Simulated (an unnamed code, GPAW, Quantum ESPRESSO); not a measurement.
# Bands by layer and vacuum level of monolayer HgIBr, part 8 of 9

How far below the vacuum do the levels of monolayer HgIBr lie, and where along the normal do they sit? Spin–orbit coupling is left out of the bands unless a step names it.

unnamed code, Quantum ESPRESSO 7.5 and GPAW 26.7.0; DFT, LDA, plane-wave PAW, default files, scalar-relativistic (the session's first sound run).

So far. Step 4 (Layer-resolved bands, DOS and potential): The largest force component on a free atom is 0.070 eV/Å. The relaxation held a dispersion term that this run leaves out, so the two needn't agree; the term doesn't enter the levels.

## Step 10: GPAW with atomic orbitals

This step: DFT, LDA, PAW datasets of GPAW, numerical atomic orbitals (LCAO), scalar-relativistic (GPAW 26.7.0).

An atomic-orbital basis pays off in large cells; this run shows what it costs in accuracy.

Input file run.py:

```python
import json
import numpy as np
from ase import Atoms
from ase.parallel import paropen
from gpaw import GPAW, PW, FermiDirac, Mixer, MixerDif, setup_paths

atoms = Atoms(['I', 'Hg', 'Br'],
              cell=[[4.363002, 0.0, 0.0], [1.456548, 4.112694, 0.0], [0.0, 0.0, 18.400934]],
              scaled_positions=[[0.125509, 0.125509, 0.581454], [0.829051, 0.829051, 0.496984], [0.548831, 0.548831, 0.418563]],
              pbc=(True, True, False))
params = dict(mode='lcao',
              xc='LDA',
              kpts={'size': (6, 6, 1), 'gamma': True},
              occupations=FermiDirac(0.02),
              nbands=-8,
              maxiter=200,
              txt='gs.txt',
              basis='dzp',
              h=0.2,
              mixer=Mixer(0.05, 8, 80),
              poissonsolver={'dipolelayer': 'xy'})
atoms.calc = calc = GPAW(**params)
atoms.get_potential_energy()
ef = calc.get_fermi_level()
nk, ns = len(calc.get_ibz_k_points()), calc.get_number_of_spins()
out = dict(free=atoms.get_potential_energy(force_consistent=True), ef=ef, nel=calc.get_number_of_electrons(), cell=atoms.cell[:], frac=atoms.get_scaled_positions(wrap=False),
           eig=[[calc.get_eigenvalues(k, s) for k in range(nk)] for s in range(ns)], forces=atoms.get_forces(apply_constraint=False))
out['v'] = calc.get_electrostatic_potential().mean(axis=(0, 1))
out['site_potential'] = calc.get_atomic_electrostatic_potentials()
dos = calc.dos(shift_fermi_level=False)
e = ef + np.arange(-30, 12, 0.05)
out['e'], out['dos'] = e - ef, dos.raw_dos(e, width=0.12)
kpts = [[0.5, 0.0, 0.0], [0.458333, 0.0, 0.0], [0.416667, 0.0, 0.0], [0.375, 0.0, 0.0], ..., [0.025, -0.025, 0.0]]  # list cut here
bands = calc.fixed_density(kpts=kpts, symmetry='off', txt='bands.txt')
out['band_e'] = [[bands.get_eigenvalues(k, s) for k in range(len(kpts))] for s in range(ns)]
bands.write('bands.gpw', mode='all')
with paropen('out.json', 'w') as f:
    json.dump(out, f, default=lambda a: a.tolist())
```

On the command line:

```sh
$ OMP_NUM_THREADS=1 mpirun -n 8 gpaw python run.py > run.log
```

Numbers of over 12 decimals in the logs are rounded to 6 here.

Log:

```text
__  _  _
 | _ |_)|_||  |
 |__||  | ||/\| - 26.7.0

units:  Angstrom and eV
cores:  8
OpenMP: True

Versions:

Paths:

Git-hashes:

OMP_NUM_THREADS: 1

Environment variables:
  GPAW_CPUPY:          False
  GPAW_DEBUG:          False
  GPAW_MPI_BACKEND:    cgpaw
  GPAW_MPI_OPTIONS:    None
  GPAW_NO_C_EXTENSION: False
  GPAW_NO_GPU_MPI:     False
  GPAW_TRACE:          False
  GPAW_USE_GPUS:       False

Input parameters:
  mode=LCAO(),
  basis={'default': 'dzp'},
  h=0.2,
  kpts=MonkhorstPack(size=(6, 6, 1), gamma=True),
  maxiter=200,
  mixer=Pulay(name='pulay', nmaxold=8, beta=0.05, weight=80, sigma=0.015, g_ss=None),
  nbands=-8,
  occupations=Occupations(name='fermi-dirac', width=0.02, fixmagmom=False),
  poissonsolver=PoissonSolver(dipolelayer='xy'),
  xc=XC(name='LDA')

       I
                   Hg

              Br

Atoms  # Å, Bohr magnetons
|   | symbol |        x |        y |         z |    initial magnetic moments |
|---|--------|----------|----------|-----------|-----------------------------|
| 0 |      I | 0.730406 | 0.516180 | 10.699297 | ( 0.0000,  0.0000,  0.0000) |
| 1 |     Hg | 4.824704 | 3.409633 |  9.144970 | ( 0.0000,  0.0000,  0.0000) |
| 2 |     Br | 3.193949 | 2.257174 |  7.701950 | ( 0.0000,  0.0000,  0.0000) |

Unit cell  # Å
| periodic |        x |        y |         z |   lengths |    angles |
|----------|----------|----------|-----------|-----------|-----------|
|      yes | 4.363002 | 0.000000 |  0.000000 |  4.363002 | 90.000000 |
|      yes | 1.456548 | 4.112694 |  0.000000 |  4.363002 | 90.000000 |
|       no | 0.000000 | 0.000000 | 18.400934 | 18.400934 | 70.497937 |

Number of symmetries: 1
Symmetry operations  # r_c * U_cc + t_c -> r_c
|   | kind |            matrix            |
|---|------|------------------------------|
| 0 |  E   |  1, 0, 0,  0, 1, 0,  0, 0, 1 |

BZ-sampling:
  Number of BZ points: 36
  Number of IBZ points: 20

  Monkhorst-Pack size: [6, 6, 1]
  Monkhorst-Pack shift: [0.083333, 0.083333, 0.0]

K-points  # in reciprocal-cell coordinates
|     |                                coordinates |     weight |
|-----|--------------------------------------------|------------|
|   0 | (  0.00000000,   0.00000000,   0.00000000) | 0.02777778 |
|   1 | (  0.00000000,   0.16666667,   0.00000000) | 0.05555556 |
|   2 | (  0.00000000,   0.33333333,   0.00000000) | 0.05555556 |
|   3 | (  0.00000000,   0.50000000,   0.00000000) | 0.02777778 |
|   4 | (  0.16666667,  -0.33333333,   0.00000000) | 0.05555556 |
|   5 | (  0.16666667,  -0.16666667,   0.00000000) | 0.05555556 |
|   6 | (  0.16666667,   0.00000000,   0.00000000) | 0.05555556 |
|   7 | (  0.16666667,   0.16666667,   0.00000000) | 0.05555556 |
|   8 | (  0.16666667,   0.33333333,   0.00000000) | 0.05555556 |
|   9 | (  0.16666667,   0.50000000,   0.00000000) | 0.05555556 |
| ... |                                            |            |
|  19 | (  0.50000000,   0.50000000,   0.00000000) | 0.02777778 |

basis functions: 53
Spin-components: 1 (collinear spins)
Bands:           24
Projectors:      16
Spin-degeneracy: 2
Datatype:        <class 'complex'>

  Storage: CPU
  Wave functions: 407_040 bytes (50_880 per core)

Parallelization:
  kpt:    4
  domain: 2
  band:   1

Density:
  Valence electrons: 32.0
  Components: 1
  Grid points: [20 20 92]
  Charge: 0.0  # |e|

Potential:
  Grid points: [20 20 92]

species:
  I:
    name:    Iodine
    Z:       53.0
    valence: 7
    core:    46
    charge:  0.0  # [|e|]
    file:    I.LDA.gz
    compensation charges:
      type: gauss
      rc: 0.37  # [Å]
      lmax: 2
    cutoffs:
      filter: 2.06  # [Å]
      core: 2.90  # [Å]
    projectors
    | kind |    occ | energy [eV] | rcut [Å] |
    |------|--------|-------------|----------|
    |   5s |  2.000 |     -17.626 |    1.164 |
    |   5p |  5.000 |      -7.241 |    1.164 |
    |    s |        |       9.585 |    1.164 |
    |    p |        |      19.970 |    1.164 |
    |    d |        |       0.000 |    1.164 |

    LCAO basis set for I:
      Name: dzp
      File: I.dzp.basis.gz
      Number of radial functions: 5
      Number of spherical harmonics: 13
        l=0, rc=5.8750 Bohr: 5s-sz confined orbital
        l=1, rc=7.5156 Bohr: 5p-sz confined orbital
        l=0, rc=3.3125 Bohr: 5s-dz split-valence wave
        l=1, rc=4.3750 Bohr: 5p-dz split-valence wave
        l=2, rc=7.5156 Bohr: d-type Gaussian polarization
      Number of RI-basis functions 0

  Hg:
    name:    Mercury
    Z:       80.0
    valence: 18
    core:    62
    charge:  0.0  # [|e|]
    file:    Hg.LDA.gz
    compensation charges:
      type: gauss
      rc: 0.41  # [Å]
      lmax: 2
    cutoffs:
      filter: 2.17  # [Å]
      core: 2.06  # [Å]
    projectors
    | kind |    occ | energy [eV] | rcut [Å] |
    |------|--------|-------------|----------|
    |   6s |  2.000 |      -7.094 |    1.307 |
    |   5p |  6.000 |     -66.817 |    1.291 |
    |   6p |  0.000 |      -1.195 |    1.291 |
    |   5d | 10.000 |     -10.099 |    1.302 |
    |    s |        |      20.118 |    1.307 |
    |    d |        |      17.112 |    1.302 |

    LCAO basis set for Hg:
      Name: dzp
      File: Hg.dzp.basis.gz
      Number of radial functions: 9
      Number of spherical harmonics: 27
        l=0, rc=7.9688 Bohr: 6s-sz confined orbital
        l=1, rc=3.3594 Bohr: 5p-sz confined orbital
        l=1, rc=12.7031 Bohr: 6p-sz confined orbital
        l=2, rc=5.3594 Bohr: 5d-sz confined orbital
        l=0, rc=4.6406 Bohr: 6s-dz split-valence wave
        l=1, rc=2.2656 Bohr: 5p-dz split-valence wave
        l=1, rc=7.7500 Bohr: 6p-dz split-valence wave
        l=2, rc=3.2656 Bohr: 5d-dz split-valence wave
        l=1, rc=7.9688 Bohr: p-type Gaussian polarization
      Number of RI-basis functions 0

  Br:
    name:    Bromine
    Z:       35.0
    valence: 7
    core:    28
    charge:  0.0  # [|e|]
    file:    Br.LDA.gz
    compensation charges:
      type: gauss
      rc: 0.35  # [Å]
      lmax: 2
    cutoffs:
      filter: 1.98  # [Å]
      core: 2.38  # [Å]
    projectors
    | kind |    occ | energy [eV] | rcut [Å] |
    |------|--------|-------------|----------|
    |   4s |  2.000 |     -20.306 |    1.111 |
    |   4p |  5.000 |      -8.003 |    1.111 |
    |    s |        |       6.906 |    1.111 |
    |    p |        |      19.208 |    1.111 |
    |    d |        |       0.000 |    1.111 |

    LCAO basis set for Br:
      Name: dzp
      File: Br.dzp.basis.gz
      Number of radial functions: 5
      Number of spherical harmonics: 13
        l=0, rc=5.3594 Bohr: 4s-sz confined orbital
[...]
|   5 | (  0.16666667,  -0.16666667,   0.00000000) | 0.05555556 |
|   6 | (  0.16666667,   0.00000000,   0.00000000) | 0.05555556 |
|   7 | (  0.16666667,   0.16666667,   0.00000000) | 0.05555556 |
|   8 | (  0.16666667,   0.33333333,   0.00000000) | 0.05555556 |
|   9 | (  0.16666667,   0.50000000,   0.00000000) | 0.05555556 |
| ... |                                            |            |
|  19 | (  0.50000000,   0.50000000,   0.00000000) | 0.02777778 |

basis functions: 53
Spin-components: 1 (collinear spins)
Bands:           24
Projectors:      16
Spin-degeneracy: 2
Datatype:        <class 'complex'>

  Storage: CPU
  Wave functions: 407_040 bytes (50_880 per core)

Parallelization:
  kpt:    4
  domain: 2
  band:   1

Density:
  Valence electrons: 32.0
  Components: 1
  Grid points: [20 20 92]
  Charge: 0.0  # |e|

Potential:
  Grid points: [20 20 92]

species:
  I:
    name:    Iodine
    Z:       53.0
    valence: 7
    core:    46
    charge:  0.0  # [|e|]
    file:    I.LDA.gz
    compensation charges:
      type: gauss
      rc: 0.37  # [Å]
      lmax: 2
    cutoffs:
      filter: 2.06  # [Å]
      core: 2.90  # [Å]
    projectors
    | kind |    occ | energy [eV] | rcut [Å] |
    |------|--------|-------------|----------|
    |   5s |  2.000 |     -17.626 |    1.164 |
    |   5p |  5.000 |      -7.241 |    1.164 |
    |    s |        |       9.585 |    1.164 |
    |    p |        |      19.970 |    1.164 |
    |    d |        |       0.000 |    1.164 |

    LCAO basis set for I:
      Name: dzp
      File: I.dzp.basis.gz
      Number of radial functions: 5
      Number of spherical harmonics: 13
        l=0, rc=5.8750 Bohr: 5s-sz confined orbital
        l=1, rc=7.5156 Bohr: 5p-sz confined orbital
        l=0, rc=3.3125 Bohr: 5s-dz split-valence wave
        l=1, rc=4.3750 Bohr: 5p-dz split-valence wave
        l=2, rc=7.5156 Bohr: d-type Gaussian polarization
      Number of RI-basis functions 0

  Hg:
    name:    Mercury
    Z:       80.0
    valence: 18
    core:    62
    charge:  0.0  # [|e|]
    file:    Hg.LDA.gz
    compensation charges:
      type: gauss
      rc: 0.41  # [Å]
      lmax: 2
    cutoffs:
      filter: 2.17  # [Å]
      core: 2.06  # [Å]
    projectors
    | kind |    occ | energy [eV] | rcut [Å] |
    |------|--------|-------------|----------|
    |   6s |  2.000 |      -7.094 |    1.307 |
    |   5p |  6.000 |     -66.817 |    1.291 |
    |   6p |  0.000 |      -1.195 |    1.291 |
    |   5d | 10.000 |     -10.099 |    1.302 |
    |    s |        |      20.118 |    1.307 |
    |    d |        |      17.112 |    1.302 |

    LCAO basis set for Hg:
      Name: dzp
      File: Hg.dzp.basis.gz
      Number of radial functions: 9
      Number of spherical harmonics: 27
        l=0, rc=7.9688 Bohr: 6s-sz confined orbital
        l=1, rc=3.3594 Bohr: 5p-sz confined orbital
        l=1, rc=12.7031 Bohr: 6p-sz confined orbital
        l=2, rc=5.3594 Bohr: 5d-sz confined orbital
        l=0, rc=4.6406 Bohr: 6s-dz split-valence wave
        l=1, rc=2.2656 Bohr: 5p-dz split-valence wave
        l=1, rc=7.7500 Bohr: 6p-dz split-valence wave
        l=2, rc=3.2656 Bohr: 5d-dz split-valence wave
        l=1, rc=7.9688 Bohr: p-type Gaussian polarization
      Number of RI-basis functions 0

  Br:
    name:    Bromine
    Z:       35.0
    valence: 7
    core:    28
    charge:  0.0  # [|e|]
    file:    Br.LDA.gz
    compensation charges:
      type: gauss
      rc: 0.35  # [Å]
      lmax: 2
    cutoffs:
      filter: 1.98  # [Å]
      core: 2.38  # [Å]
    projectors
    | kind |    occ | energy [eV] | rcut [Å] |
    |------|--------|-------------|----------|
    |   4s |  2.000 |     -20.306 |    1.111 |
    |   4p |  5.000 |      -8.003 |    1.111 |
    |    s |        |       6.906 |    1.111 |
    |    p |        |      19.208 |    1.111 |
    |    d |        |       0.000 |    1.111 |

    LCAO basis set for Br:
      Name: dzp
      File: Br.dzp.basis.gz
      Number of radial functions: 5
      Number of spherical harmonics: 13
        l=0, rc=5.3594 Bohr: 4s-sz confined orbital
        l=1, rc=6.8125 Bohr: 4p-sz confined orbital
        l=0, rc=2.9375 Bohr: 4s-dz split-valence wave
        l=1, rc=3.8906 Bohr: 4p-dz split-valence wave
        l=2, rc=6.8125 Bohr: d-type Gaussian polarization
      Number of RI-basis functions 0

Reference energy: -797060.990696  # eV

eigensolver:
  <gpaw.new.lcao.eigensolver.LCAOEigensolver object at 0x45bb367e1a90>
density mixing:
  Pulay-Mixer
  Linear mixing parameters: 0.05
  Old densities: 8
  Fourier metric: weight=80, sigma=0.015

occupation numbers:
  Fermi-Dirac:
    width: 0.0200  # eV

FastPoissonSolver using
    Stencil: 8*3+1=25 point O(h^6) finite-difference Laplacian
    FFT axes: [np.int64(0), np.int64(1)]
    FST axes: [np.int64(2)]

Dipole correction along z-axis
xc functional:
  name: None
interpolation: tri-quintic # 5. degree polynomial

convergence criteria:
- Maximum [total energy] change in last 3 cyles: 0.0005 eV / valence electron
- Maximum integral of absolute [dens]ity change: 0.0001 electrons / valence electron
- Maximum integral of absolute [eigenst]ate change: 4e-08 eV^2 / valence electron
maximum number of iterations: 200

SCF iterations
|iter     |      energy | eigst |  dens |
|---------|-------------|-------|-------|
|iter:   1|   -5.488971 |      c|       |
|iter:   2|   -5.373074 |      c| -1.33 |
|iter:   3|   -4.980410 |      c| -1.36 |
|iter:   4|   -4.952562 |      c| -1.59 |
|iter:   5|   -4.936987 |      c| -2.08 |
|iter:   6|   -4.932223 |      c| -2.27 |
|iter:   7|   -4.930196c|      c| -2.44 |
|iter:   8|   -4.929714c|      c| -2.76 |
|iter:   9|   -4.929588c|      c| -3.15 |
|iter:  10|   -4.929574c|      c| -3.56 |
|iter:  11|   -4.929572c|      c| -3.98 |
|iter:  12|   -4.929572c|      c| -4.57c|

Converged in 12 steps
Energy contributions relative to reference atoms: (reference = -797060.990696)

Energy contributions:
  Kinetic:          25.830727
  Coulomb:         -21.907672
  Zero:              0.047020
  External:          0.000000
  Xc:               -8.899648
  Entropy:          -0.000000
  Spinorbit:         0.000000
  ----------------------------
  Free energy:      -4.929572
  Extrapolated:     -4.929572

dipole moment: (-5.534673, -3.911371, 0.067154)  # |e|*Ang

Fermi level: -4.527
Eigenvalues  # (at kpt = [0.000, 0.000, 0.000])
| band index |      eig [eV] | occ [0-2] |
|------------|---------------|-----------|
|          0 |       -68.798 |     2.000 |
|        ... |               |           |
|          8 |       -11.826 |     2.000 |
|          9 |       -11.706 |     2.000 |
|         10 |        -9.805 |     2.000 |
|         11 |        -8.261 |     2.000 |
|         12 |        -7.227 |     2.000 |
|         13 |        -7.192 |     2.000 |
|         14 |        -6.863 |     2.000 |
|         15 |        -6.705 |     2.000 |
|         16 |        -3.989 |     0.000 |
|         17 |        -2.235 |     0.000 |
|         18 |        -1.327 |     0.000 |
|         19 |         1.235 |     0.000 |
|         20 |         3.165 |     0.000 |
|         21 |         4.659 |     0.000 |
|         22 |         8.078 |     0.000 |
|         23 |         9.318 |     0.000 |

Gap: 2.612 eV
Transition (v -> c):
  (s=0, k=3, n=15, [0.00, 0.50, 0.00]) -> (s=0, k=0, n=16, [0.00, 0.00, 0.00])
Direct/indirect transitions are different
Direct gap: 2.716 eV
Transition at: (s=0, k=0, n=15, [0.00, 0.00, 0.00])
vacuum-level: 0.000  # V
Workfunctions: 4.188, 4.865 eV (top, bottom)

Forces  # eV/Ang
|        x |        y |        z |
|----------|----------|----------|
|  0.22202 |  0.15690 |  0.26631 |  # I    0
| -0.03274 | -0.02314 | -0.10325 |  # Hg   1
| -0.18579 | -0.13130 | -0.15959 |  # Br   2

```

Numbers from this step:

- free energy: -4.930 eV
- Fermi energy: -4.527 eV
- gap on the k-mesh: 2.612 eV
- ionisation potential, upper face: 6.262 eV
- upper vacuum level less the lowest empty level (Kohn–Sham affinity): 3.650 eV
- ionisation potential, lower face: 6.939 eV

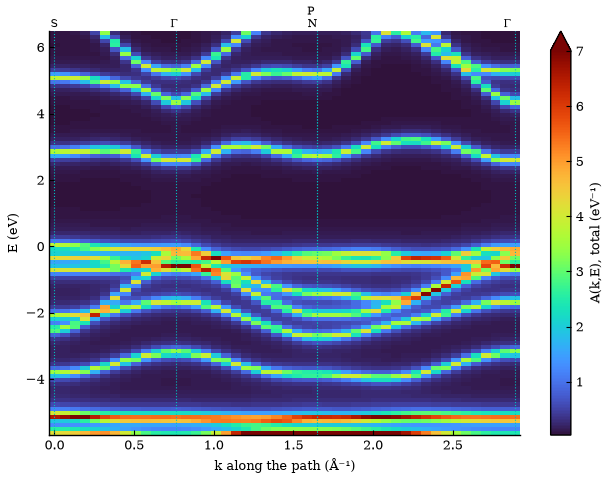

A(k,E), total over k along the path and E. Zero: valence-band maximum.

Peaks of A(k,E) at the labelled points: for each region the eleven nearest the zero at most, each over 6 % of that point's highest, and the highest may be left out; weight and spread sum the levels within three half widths or 0.3 eV, so near peaks share levels. Peaks of the spectral function, the first 40 of 149 rows:

| point | weight on | E (eV) | A (1/eV) | weight near the peak | rms spread of levels (eV) |
| --- | --- | --- | --- | --- | --- |
| S | total | -5.59 | 4.78 | 2 | 0.097 |
| S | total | -5.09 | 7.844 | 2 | 0.014 |
| S | total | -3.83 | 3.998 | 1 | 0 |
| S | total | -2.51 | 4.13 | 1 | 0 |
| S | total | -2.09 | 4.136 | 1 | 0 |
| S | total | -0.69 | 4.21 | 1 | 0 |
| S | total | -0.33 | 4.401 | 1 | 0 |
| S | total | -0.01 | 4.269 | 1 | 0 |
| S | total | 2.83 | 3.991 | 1 | 0 |
| S | total | 5.09 | 3.954 | 1 | 0 |
| S | top | -5.59 | 0.231 | 0.091 | 0.097 |
| S | top | -5.11 | 0.266 | 0.065 | 0.012 |
| S | top | -3.83 | 0.683 | 0.172 | 0 |
| S | top | -2.51 | 1 | 0.242 | 0 |
| S | top | -2.09 | 1.093 | 0.266 | 0 |
| S | top | -0.69 | 0.649 | 0.141 | 0 |
| S | top | -0.33 | 1.556 | 0.36 | 0 |
| S | top | -0.01 | 1.77 | 0.423 | 0 |
| S | top | 2.83 | 0.939 | 0.235 | 0 |
| S | top | 5.09 | 0.733 | 0.185 | 0 |
| S | middle | -5.59 | 3.535 | 1.535 | 0.097 |
| S | middle | -5.09 | 6.509 | 1.665 | 0.014 |
| S | middle | -3.83 | 2.184 | 0.545 | 0 |
| S | middle | -2.51 | 1.063 | 0.253 | 0 |
| S | middle | -2.09 | 1.263 | 0.306 | 0 |
| S | middle | -0.69 | 0.901 | 0.21 | 0 |
| S | middle | -0.33 | 1.217 | 0.285 | 0 |
| S | middle | -0.01 | 0.735 | 0.164 | 0 |
| S | middle | 2.83 | 1.698 | 0.426 | 0 |
| S | middle | 5.09 | 1.73 | 0.438 | 0 |
| S | bottom | -5.59 | 0.258 | 0.105 | 0.097 |
| S | bottom | -5.11 | 0.207 | 0.051 | 0.013 |
| S | bottom | -3.83 | 0.478 | 0.119 | 0 |
| S | bottom | -2.51 | 1.215 | 0.296 | 0 |
| S | bottom | -2.09 | 1.143 | 0.276 | 0 |
| S | bottom | -0.69 | 1.872 | 0.461 | 0 |
| S | bottom | -0.33 | 0.94 | 0.202 | 0 |
| S | bottom | -0.01 | 0.921 | 0.213 | 0 |
| S | bottom | 2.83 | 0.745 | 0.187 | 0 |
| S | bottom | 5.09 | 0.745 | 0.188 | 0 |

(Continued in part 9 of 9.)

[Logs are printed without paths, hosts, clocks, repeated set-up lines and the standing remarks that a program may print on its own settings, such as how far it seeks lower states.]

[Hosts, paths, dates, database ids (printed as entryN), source tags and the programs' standing remarks are cut or masked in the printed files.]

[Maps of the electrostatic potential energy from the unnamed code leave out the sawtooth potential of an applied field or a dipole correction, so their vacuum need not be flat; work functions include it.]
